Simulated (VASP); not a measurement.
## Gap, carriers and strain in Sb2Au

Wanted: where the band edges of Sb2Au lie, how heavy the carriers are and how strain moves the gap. The start is a cell from a database of measured crystal structures.

Main program and level: VASP 6.6.1; PBE; plane waves and PAW (Sb, Au), in the first sound run; inputs show where later runs differ.

## 1. The starting structure

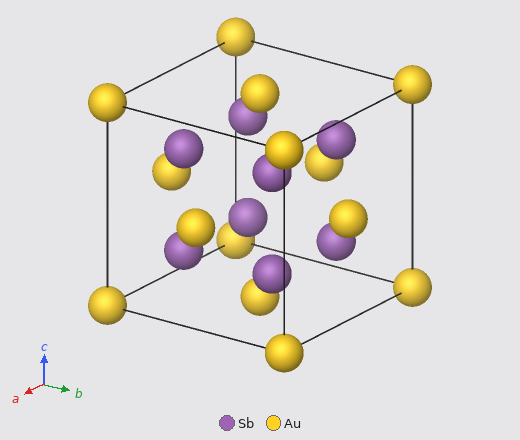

The cell as given, from a free direction (antimony purple, gold yellow). This picture shows the conventional cell, with its axes. Some periodic images of atoms are drawn too.

Coordinates:

```xyz
3
Lattice="0.0000 3.3280 3.3280 3.3280 0.0000 3.3280 3.3280 3.3280 0.0000" Properties=species:S:1:pos:R:3 pbc="T T T"
Sb    1.6640    1.6640    1.6640
Sb    4.9920    4.9920    4.9920
Au    0.0000    0.0000    0.0000
```

## 2. Relaxation of the atoms

The cell is kept as given; the atoms are relaxed first, so that no residual force shifts the band edges.

The input, INCAR:

```
SYSTEM = Sb2Au
PREC = Accurate
ENCUT = 400
EDIFF = 1E-06
NELM = 100
ISMEAR = 0
SIGMA = 0.02
LREAL = .FALSE.
ALGO = Normal
GGA = PE
NBANDS = 16
LASPH = .TRUE.
LORBIT = 11
LWAVE = .FALSE.
LCHARG = .FALSE.
KPAR = 4
IBRION = 2
NSW = 40
ISIF = 2
EDIFFG = -0.005
```

The input, POSCAR:

```
Sb2Au
1.0
    0.0000000000      3.3280000000      3.3280000000
    3.3280000000      0.0000000000      3.3280000000
    3.3280000000      3.3280000000      0.0000000000
Sb Au
2 1
Direct
    0.2500000000      0.2500000000      0.2500000000
    0.7500000000      0.7500000000      0.7500000000
    0.0000000000      0.0000000000      0.0000000000
```

The input, KPOINTS:

```
Automatic mesh
0
Gamma
8 8 8
0 0 0
```

PAW data sets: Sb and Au (PBE family, release 64).

Launch:

```console
mpirun -np 4 vasp_std
```

The program printed:

```text
[banner, memory and clock lines left out]
running    4 mpi-ranks, on    1 nodes
 distrk:  each k-point on    1 cores,    4 groups
 distr:  one band on    1 cores,    1 groups

 POSCAR found type information on POSCAR SbAu
 POSCAR found :  2 types and       3 ions
 LDA part: xc-table for (Slater+PW92), standard interpolation
 POSCAR, INCAR and KPOINTS ok, starting setup
 FFT: planning ... GRIDC
 FFT: planning ... GRID_SOFT
 FFT: planning ... GRID
 WAVECAR not read
 entering main loop
       N       E                     dE             d eps       ncg     rms          rms(c)
DAV:   1     0.936333321183E+02    0.93633E+02   -0.71528E+03   936   0.862E+02
DAV:   2    -0.864415422107E+01   -0.10228E+03   -0.98958E+02  1192   0.185E+02
DAV:   3    -0.117900173539E+02   -0.31459E+01   -0.31168E+01  1080   0.371E+01
DAV:   4    -0.118137572142E+02   -0.23740E-01   -0.23737E-01  1192   0.368E+00
DAV:   5    -0.118141351742E+02   -0.37796E-03   -0.37795E-03  1120   0.429E-01    0.834E+00
DAV:   6    -0.112228506355E+02    0.59128E+00   -0.39688E+00   992   0.192E+01    0.719E+00
DAV:   7    -0.111684260324E+02    0.54425E-01   -0.26619E-01   984   0.512E+00    0.398E+00
DAV:   8    -0.111556631985E+02    0.12763E-01   -0.52507E-02  1024   0.166E+00    0.384E-01
DAV:   9    -0.111527421827E+02    0.29210E-02   -0.12861E-02  1056   0.120E+00    0.148E-01
DAV:  10    -0.111528342421E+02   -0.92059E-04   -0.80711E-04  1080   0.171E-01    0.398E-02
DAV:  11    -0.111528396708E+02   -0.54286E-05   -0.43109E-05  1168   0.609E-02    0.181E-02
DAV:  12    -0.111528403213E+02   -0.65051E-06   -0.64414E-06   968   0.188E-02
   1 F= -.11152840E+02 E0= -.11152739E+02  d E =-.111528E+02
 curvature:   0.00 expect dE= 0.000E+00 dE for cont linesearch  0.000E+00
 trial: gam= 0.00000 g(F)=  0.160E-46 g(S)=  0.000E+00 ort = 0.000E+00 (trialstep = 0.100E+01)
 search vector abs. value=  0.100E-09
 reached required accuracy - stopping structural energy minimisation
```

The job ended after 4.2 s (4 MPI ranks of Intel Xeon 6975P-C (Granite Rapids), shared host; peak memory 0.7 GiB; 13 s of CPU time).

The logs omit lines about the potential files and the build; timing stands in the text.

Parts of OUTCAR (step 2):

```text
ion  position               nearest neighbor table
   1  0.250  0.250  0.250-   3 2.88   3 2.88   3 2.88   3 2.88   2 3.33   2 3.33   2 3.33   2 3.33
                             2 3.33   2 3.33
   2  0.750  0.750  0.750-   3 2.88   3 2.88   3 2.88   3 2.88   1 3.33   1 3.33   1 3.33   1 3.33
                             1 3.33   1 3.33
   3  0.000  0.000  0.000-   2 2.88   2 2.88   2 2.88   1 2.88   2 2.88   1 2.88   1 2.88   1 2.88

  LATTYP: Found a face centered cubic cell.
 ALAT       =     6.6560000000

 Subroutine GETGRP returns: Found 48 space group operations
 (whereof 48 operations were pure point group operations)

The static configuration has the point symmetry O_h .

 Found     29 irreducible k-points:

   k-points           NKPTS =     29   k-points in BZ     NKDIM =     29   number of bands    NBANDS=     16

   dimension x,y,z NGX =    32 NGY =   32 NGZ =   32
   dimension x,y,z NGXF=    64 NGYF=   64 NGZF=   64

   ENCUT  =  400.0 eV  29.40 Ry    5.42 a.u.   7.68  7.68  7.68*2*pi/ulx,y,z

   NELECT =      21.0000    total number of electrons

 k-points in reciprocal lattice and weights: Automatic mesh
   0.00000000  0.00000000  0.00000000       0.002
   0.12500000  0.00000000  0.00000000       0.016
   0.25000000  0.00000000  0.00000000       0.016
   0.37500000  0.00000000  0.00000000       0.016
   0.50000000  0.00000000  0.00000000       0.008
   0.12500000  0.12500000  0.00000000       0.012
   0.25000000  0.12500000  0.00000000       0.047
   0.37500000  0.12500000  0.00000000       0.047
   0.50000000  0.12500000  0.00000000       0.047
[...]
-0.37500000  0.50000000  0.12500000       0.023
  -0.25000000  0.50000000  0.25000000       0.012

 average (electrostatic) potential at core
       1 -84.6512       2 -84.6512       3 -66.1066

 E-fermi :   8.8873

 k-point     1 :       0.0000    0.0000    0.0000
  band No.  band energies     occupation
    ...
      6       3.4606      2.00000
      7       3.4606      2.00000
      8       8.5466      2.00000
      9       8.5466      2.00000
     10       8.5466      2.00000
     11       9.3902      0.00000
     12       9.3902      0.00000
     13       9.3902      0.00000
     14      10.4254      0.00000
     15      11.4132      0.00000
    ...

 k-point     2 :       0.1250    0.0000    0.0000
  band No.  band energies     occupation
    ...
      6       3.4394      2.00000
      7       3.4394      2.00000
      8       7.1366      2.00000
      9       8.1003      2.00000
     10       8.1003      2.00000
     11       9.0624      0.00000
     12       9.4356      0.00000
     13       9.4356      0.00000
     14      11.0132      0.00000
     15      11.7879      0.00000
    ...

 k-point     3 :       0.2500    0.0000    0.0000
  band No.  band energies     occupation
    ...
      7       3.9588      2.00000
      8       5.7773      2.00000
      9       7.3502      2.00000
     10       7.3502      2.00000
     11       8.4684      2.00000
     12       9.2878      0.00000
     13       9.2878      0.00000
     14      11.4561      0.00000
     15      12.7938      0.00000
     16      12.7938      0.00000

  Total        4.1065065      4.1065065      4.1065065      0.0000000      0.0000000     -0.0000000
  in kB       89.2489571     89.2489571     89.2489571      0.0000000      0.0000000     -0.0000000
  external PRESSURE =      89.2489571 kB  Pullay stress =       0.0000000 kB

  energy-cutoff  :      400.00
  volume of cell :       73.72
      direct lattice vectors                 reciprocal lattice vectors
     0.000000000  3.328000000  3.328000000    -0.150240385  0.150240385  0.150240385
     3.328000000  0.000000000  3.328000000     0.150240385 -0.150240385  0.150240385
     3.328000000  3.328000000  0.000000000     0.150240385  0.150240385 -0.150240385

 POSITION                                       TOTAL-FORCE (eV/Angst)
 -----------------------------------------------------------------------------------
      1.66400      1.66400      1.66400        -0.000000     -0.000000     -0.000000
      4.99200      4.99200      4.99200         0.000000      0.000000      0.000000
      0.00000      0.00000      0.00000         0.000000      0.000000      0.000000
 -----------------------------------------------------------------------------------
    total drift:                                0.000000     -0.000000      0.000000

  FREE ENERGIE OF THE ION-ELECTRON SYSTEM (eV)
  ---------------------------------------------------
  free  energy   TOTEN  =       -11.1528403213 eV

  energy  without entropy=      -11.1526375028  energy(sigma->0) =      -11.15273891

 reached required accuracy - stopping structural energy minimisation

 total charge
# of ion       s       p       d       tot
------------------------------------------
    1        1.268   1.073   0.045   2.386
    2        1.268   1.073   0.045   2.386
    3        0.623   0.445   8.683   9.751
--------------------------------------------------
tot          3.159   2.591   8.773  14.524

[... 3 further parts left out ...]
```

CONTCAR:

```
Sb2Au
   1.00000000000000
     0.0000000000000000    3.3279999999999998    3.3279999999999998
     3.3279999999999998    0.0000000000000000    3.3279999999999998
     3.3279999999999998    3.3279999999999998    0.0000000000000000
  Sb              Au
     2     1
Direct
     0.2500000000000000    0.2500000000000000    0.2500000000000000
     0.7500000000000000    0.7500000000000000    0.7500000000000000
     0.0000000000000000    0.0000000000000000    0.0000000000000000
```

This run has no spin polarisation. Its electron count is odd, so without a moment it is a metal by construction. The run keeps the 48 symmetry operations of its start, so it cannot find a distortion of lower symmetry.

The forces vanish from the start, and no atom moves.

Numbers from this step:

```yaml
scf_cycles: 12
electrons: 21
bands: 16
irreducible_k_points: 29
symmetry_operations: 48
free_energy_toten: -11.15 eV
energy_at_zero_smearing: -11.15 eV
fermi_energy: 8.887 eV
pressure: 8.925 GPa
metallic: yes
```

## 3. Bands on a dense mesh

A dense even mesh and a path are solved together, since either alone can miss a band edge.

Changes to INCAR since step 2:

```diff
@@ -10,3 +10,3 @@
 GGA = PE
-NBANDS = 16
+NBANDS = 23
 LASPH = .TRUE.
@@ -16,5 +16,2 @@
 KPAR = 4
-IBRION = 2
-NSW = 40
 ISIF = 2
-EDIFFG = -0.005
```

POSCAR is that of step 2.

The input, KPOINTS:

```
Automatic mesh
0
Gamma
10 10 10
0 0 0
```

The input, KPOINTS_OPT:

```
Line mode
24
Line-mode
Reciprocal
  0.00000000   0.00000000   0.00000000 GAMMA
  0.50000000   0.00000000   0.50000000 X

  0.50000000   0.00000000   0.50000000 X
  0.50000000   0.25000000   0.75000000 W

  0.50000000   0.25000000   0.75000000 W
  0.37500000   0.37500000   0.75000000 K

  0.37500000   0.37500000   0.75000000 K
  0.00000000   0.00000000   0.00000000 GAMMA

  0.00000000   0.00000000   0.00000000 GAMMA
  0.50000000   0.50000000   0.50000000 L

  0.50000000   0.50000000   0.50000000 L
  0.62500000   0.25000000   0.62500000 U

  0.62500000   0.25000000   0.62500000 U
  0.50000000   0.25000000   0.75000000 W

  0.50000000   0.25000000   0.75000000 W
  0.50000000   0.50000000   0.50000000 L

  0.50000000   0.50000000   0.50000000 L
  0.37500000   0.37500000   0.75000000 K

  0.62500000   0.25000000   0.62500000 U
  0.50000000   0.00000000   0.50000000 X
```

Launch:

```console
mpirun -np 4 vasp_std
```

The program printed:

```text
[... set-up lines as in an earlier step ...]
 entering main loop
       N       E                     dE             d eps       ncg     rms          rms(c)
DAV:   1     0.822837289127E+02    0.82284E+02   -0.67246E+03  2186   0.598E+02
DAV:   2    -0.859987913073E+01   -0.90884E+02   -0.86705E+02  2579   0.144E+02
DAV:   3    -0.117834070223E+02   -0.31835E+01   -0.31551E+01  2652   0.272E+01
DAV:   4    -0.118077228454E+02   -0.24316E-01   -0.24313E-01  2449   0.281E+00
DAV:   5    -0.118080777412E+02   -0.35490E-03   -0.35489E-03  2687   0.338E-01    0.835E+00
DAV:   6    -0.112134018933E+02    0.59468E+00   -0.29246E+00  2386   0.133E+01    0.712E+00
DAV:   7    -0.111567918600E+02    0.56610E-01   -0.20266E-01  2330   0.345E+00    0.392E+00
DAV:   8    -0.111437302090E+02    0.13062E-01   -0.32038E-02  2428   0.996E-01    0.306E-01
DAV:   9    -0.111416794555E+02    0.20508E-02   -0.72580E-03  2512   0.713E-01    0.144E-01
DAV:  10    -0.111417642023E+02   -0.84747E-04   -0.46185E-04  2596   0.995E-02    0.400E-02
DAV:  11    -0.111417620274E+02    0.21749E-05   -0.43080E-05  2526   0.538E-02    0.150E-02
DAV:  12    -0.111417637407E+02   -0.17133E-05   -0.59208E-06  2484   0.122E-02    0.623E-03
DAV:  13    -0.111417636313E+02    0.10943E-06   -0.12545E-06  2214   0.890E-03
   1 F= -.11141764E+02 E0= -.11141643E+02  d E =-.240344E-03
 Start KPOINTS_OPT (optional k-point list driver)
k-point batch [1-47\240]
       N       E                     dE             ncg
DAV:   1     0.722344612838E+04   -0.12127E+05     2170
DAV:   2     0.300934147057E+04   -0.42141E+04     2585
DAV:   3     0.287702721216E+04   -0.13231E+03     2638
DAV:   4     0.287589919509E+04   -0.11280E+01     2449
DAV:   5     0.287587938127E+04   -0.19814E-01     2729
DAV:   6     0.287587888573E+04   -0.49554E-03     2519
DAV:   7     0.287587887171E+04   -0.14014E-04     2667
DAV:   8     0.287587887136E+04   -0.35715E-06     1805
[...]
k-point batch [236-240\240]
       N       E                     dE             ncg
DAV:   1     0.238305430983E+05   -0.19629E+04      238
DAV:   2     0.234049039104E+05   -0.42564E+03      286
DAV:   3     0.233919975993E+05   -0.12906E+02      286
DAV:   4     0.233918835767E+05   -0.11402E+00      244
DAV:   5     0.233918815059E+05   -0.20708E-02      265
DAV:   6     0.233918814524E+05   -0.53528E-04      286
DAV:   7     0.233918814508E+05   -0.15762E-05      279
DAV:   8     0.233918814508E+05   -0.39676E-07      216
```

It took 26 s on 4 MPI ranks; peak memory 0.92 GiB; 91 s of CPU time.

Parts of OUTCAR (step 3):

```text
The static configuration has the point symmetry O_h .

 Found     47 irreducible k-points:

   k-points           NKPTS =     47   k-points in BZ     NKDIM =     47   number of bands    NBANDS=     23

   NELECT =      21.0000    total number of electrons

 E-fermi :   8.8460

 k-point     1 :       0.0000    0.0000    0.0000
  band No.  band energies     occupation
    ...
      6       3.4570      2.00000
      7       3.4570      2.00000
      8       8.5449      2.00000
      9       8.5449      2.00000
     10       8.5449      2.00000
     11       9.3898      0.00000
     12       9.3898      0.00000
     13       9.3898      0.00000
     14      10.4240      0.00000
     15      11.4130      0.00000
    ...

 k-point     2 :       0.1000    0.0000    0.0000
  band No.  band energies     occupation
    ...
      6       3.4427      2.00000
      7       3.4427      2.00000
      8       7.5040      2.00000
      9       8.2349      2.00000
     10       8.2349      2.00000
     11       9.1464      0.00000
     12       9.4375      0.00000
     13       9.4375      0.00000
     14      10.9607      0.00000
     15      11.6536      0.00000
    ...

  Total        4.0944147      4.0944147      4.0944147      0.0000000      0.0000000     -0.0000000
  in kB       88.9861597     88.9861597     88.9861597      0.0000000      0.0000000     -0.0000000
  external PRESSURE =      88.9861597 kB  Pullay stress =       0.0000000 kB

 POSITION                                       TOTAL-FORCE (eV/Angst)
 -----------------------------------------------------------------------------------
      1.66400      1.66400      1.66400        -0.000000     -0.000000     -0.000000
      4.99200      4.99200      4.99200         0.000000      0.000000      0.000000
      0.00000      0.00000      0.00000        -0.000000     -0.000000      0.000000
 -----------------------------------------------------------------------------------
    total drift:                                0.000000     -0.000000      0.000000

  FREE ENERGIE OF THE ION-ELECTRON SYSTEM (eV)
  ---------------------------------------------------
  free  energy   TOTEN  =       -11.1417636313 eV

  energy  without entropy=      -11.1415232873  energy(sigma->0) =      -11.14164346

 total charge
# of ion       s       p       d       tot
------------------------------------------
    1        1.268   1.074   0.045   2.386
    2        1.268   1.074   0.045   2.386
    3        0.624   0.445   8.681   9.750
--------------------------------------------------
tot          3.160   2.592   8.771  14.523

[... 6 parts as in an earlier step ...]

[... 6 further parts left out ...]
```

This step gave:

| Property | Result |
| --- | --- |
| SCF cycles | 13 |
| bands | 23 |
| irreducible k-points | 47 |
| free energy (TOTEN) | -11.14 eV |
| energy at zero smearing | -11.14 eV |
| Fermi energy | 8.846 eV |
| pressure | 8.899 GPa |

Electronic bands along the path, in eV, zero at the Fermi level; # counts the bands kept:

```
    point     #6     #7     #8     #9    #10   #11   #12   #13
        Γ  -5.39  -0.30  -0.30  -0.30   0.54  0.54  0.54  1.58
        X  -5.22  -4.66  -4.66  -3.69   0.38  3.70  3.70  3.97
        W  -5.45  -5.25  -4.07  -0.64  -0.64  2.09  3.26  3.73
        K  -5.46  -4.88  -3.89  -2.46   1.63  1.65  2.20  3.85
        Γ  -5.39  -0.30  -0.30  -0.30   0.54  0.54  0.54  1.58
        L  -5.36  -2.40  -2.40  -2.36  -1.50  0.20  0.20  4.77
        U  -5.46  -4.88  -3.89  -2.46   1.63  1.65  2.20  3.85
        W  -5.45  -5.25  -4.07  -0.64  -0.64  2.09  3.26  3.73
        L  -5.36  -2.40  -2.40  -2.36  -1.50  0.20  0.20  4.77
        K  -5.46  -4.88  -3.89  -2.46   1.63  1.65  2.20  3.85
jump to U  -5.46  -4.88  -3.89  -2.46   1.63  1.65  2.20  3.85
        X  -5.22  -4.66  -4.66  -3.69   0.38  3.70  3.70  3.97
```

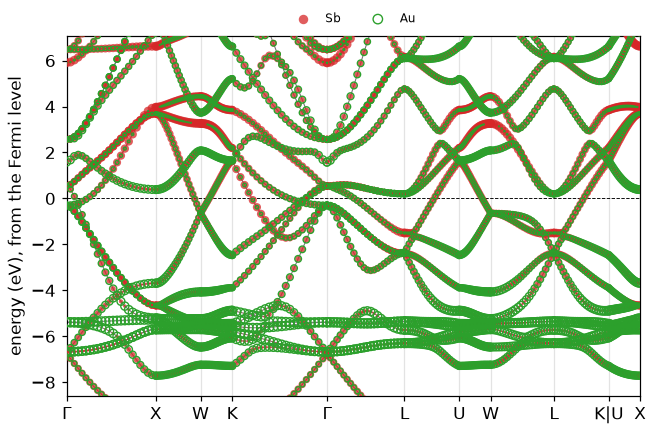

Electronic bands along the path; dots are coloured as in the legend, and their area grows with the weight.

Of the bands kept, 2 cross the Fermi level on this path.

(Part 1 of 2 ends here.)

[Lines on the potential files, build, host, timing and source positions are cut from VASP's logs without a mark.]

[Logs are printed without paths, hosts, clocks, repeated set-up lines and the standing remarks that a program may print on its own settings, such as how far it seeks lower states.]

[Hosts, paths, dates, database ids (printed as entryN), source tags and the programs' standing remarks are cut or masked in the printed files.]

[In band tables of VASP the shares of atoms and orbitals are scaled to a sum of 1 inside the atoms' spheres.]
